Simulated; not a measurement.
# Structure of Cs₂Se

Cs₂Se, cubic, space group Fm3̄m (No. 225), a = 8.131 Å. This is the relaxed structure, by LDA.

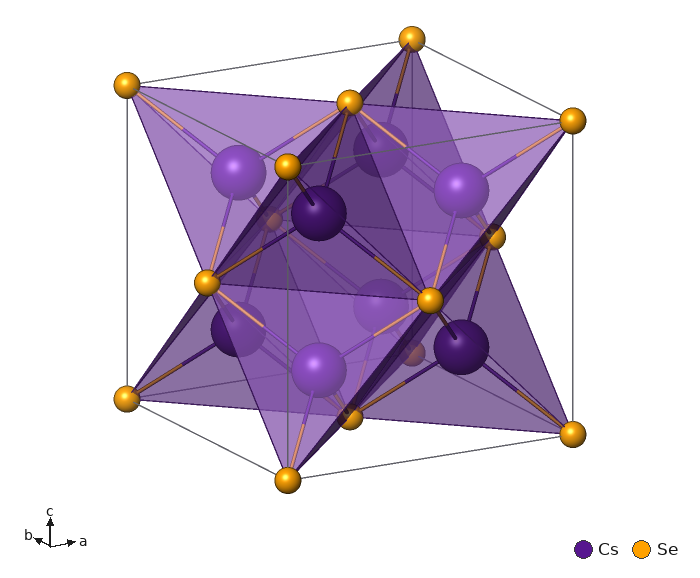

The Cs atoms sit inside the shaded polyhedra. Thin lines mark the conventional cell.

Each Cs has four Se neighbours, 3.52 Å away, at the corners of a regular tetrahedron. The CsSe₄ tetrahedra share edges and corners with one another. Each Se is bound to eight Cs. Taken together, the bonds run through the whole crystal in three dimensions.

With 4 formula units in a cell of 537.6 Å³ the density is 4.26 g/cm³. Whether Cs₂Se takes this structure at room conditions isn't tested here.

The run (cell relaxation, LDA, Cs2Se, 3 atoms, k-mesh 6×6×6, cutoff 420 eV) took 6.9 s on 1 thread of AMD EPYC 9R45 (Zen 5), shared host.
